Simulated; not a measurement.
**Single-point calculation of Si₂HF**

System: Si₂HF.
Method: RKS PBE-D4/def2-TZVPP.

The geometry is a minimum found at another level. The geometry comes from this level: PBE0-D4/def2-TZVP.

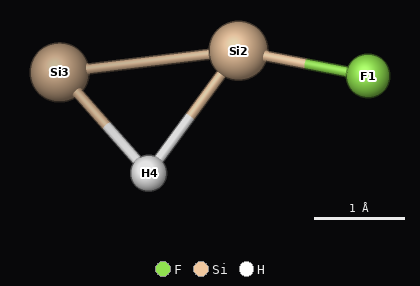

Fig. 1: The structure as given in the input (ball-and-stick view, seen at a tilt; atoms are numbered from 1 in the order of the input).

**Results in brief**

```tsv
quantity	value
outcome	converged
total energy	−18478.3086 eV
mean-field energy	−18478.2187 eV
dispersion energy	−0.0898 eV
SCF solution under orbital rotations	stable
hardware	2 threads of Intel Xeon, 11 GiB of memory available, shared host
wall time	0.95 s (CPU time 1.7 s)
peak memory	0.15 GiB
```

**Input file**
```yaml
crystal:
  periodic: [false, false, false]
  atoms:
    - {symbol: F, position_ang: [-0.871413, -0.391641, 1.679844]}
    - {symbol: Si, position_ang: [0.096349, 0.209769, 0.566610]}
    - {symbol: Si, position_ang: [1.022890, 0.613095, -1.278079]}
    - {symbol: H, position_ang: [-0.247836, -0.431214, -0.968384]}
basis:
  gaussian: {orbitals: def2-TZVPP}
hamiltonian: {xc: pbe, dispersion: d4}
```

Command:
```bash
dft run in.yaml --threads 2 --pin off --events-out ev --progress --plain --max-ram 4352MiB
```

**The program's output**
```
Functional definition: PBE
  name "PBE"
  cite "Perdew, Burke & Ernzerhof, Phys. Rev. Lett. 77, 3865 (1996) doi:10.1103/PhysRevLett.77.3865"
  parent pbe
  parameter kappa = 0.804
  parameter beta = 0.06672455060314922
  exchange = pbe_x(kappa = kappa, mu = beta*pi^2/3)
  correlation = pbe_c(beta = beta)
791 factors; their error is unknown
mean field evaluation 1: about -18475.0432 eV, gradient 3.9e1 eV
mean field evaluation 2: about -18469.1150 eV, gradient 7.3e1 eV
mean field evaluation 4: about -18478.0607 eV, gradient 7.0e0 eV
mean field evaluation 8: about -18478.2497 eV, gradient 4.4e-2 eV
mean field evaluation 16: about -18478.2187 eV, gradient 2.4e-5 eV
mean field -18478.21871930 eV, -679.0620129478 hartree, gradient 2.4e-5 eV, S^2 0.000000; 0 other end points of the search recorded, 0 dependent functions left out
reference -18478.21874924 eV, -679.0620140479 hartree; 19, 19 occupied and 110, 110 virtual orbitals, 791 factors
Total energy: -18478.30855426 eV, -679.0653143216 hartree
```
